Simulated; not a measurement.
# Infrared and Raman spectrum of CdF₂ from first principles

CdF₂ in the cubic space group Fm3̄m; a = 5.307 Å. The modes were computed with LDA by linear response (a plane-wave cutoff of 1388 eV and 8 × 8 × 8 k-points). Each line is drawn with a width of 10 cm⁻¹, chosen for the plot; the lines are those of transverse modes, and the longitudinal ones of polar modes lie higher.

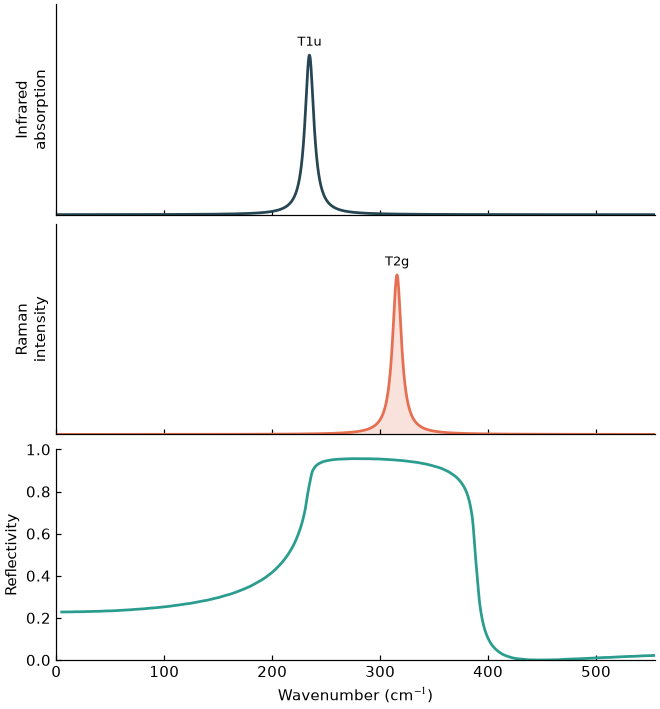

**At which wavenumber is the strongest infrared line?** 234.5 cm⁻¹.

**How many lines does the infrared spectrum show, counting those above 3 % of the strongest?** One, although there are 6 optical modes at the zone centre.

**Is there a mode that shows in both spectra, and what does that say about the crystal?** No. That fits a crystal with a centre of inversion.

More than 80 % of the light is reflected from about 235 to 380 cm⁻¹: the reststrahlen band. The reflectivity treats each mode as an oscillator whose damping is assumed to be 2 % of its frequency.

Cost of the run (DFPT phonons and Raman tensors, LDA, CdF2, 3 atoms, k-mesh 8×8×8, cutoff 1387.8 eV): 3.3 min of wall time on 4 threads of Arm Neoverse V2, shared host.
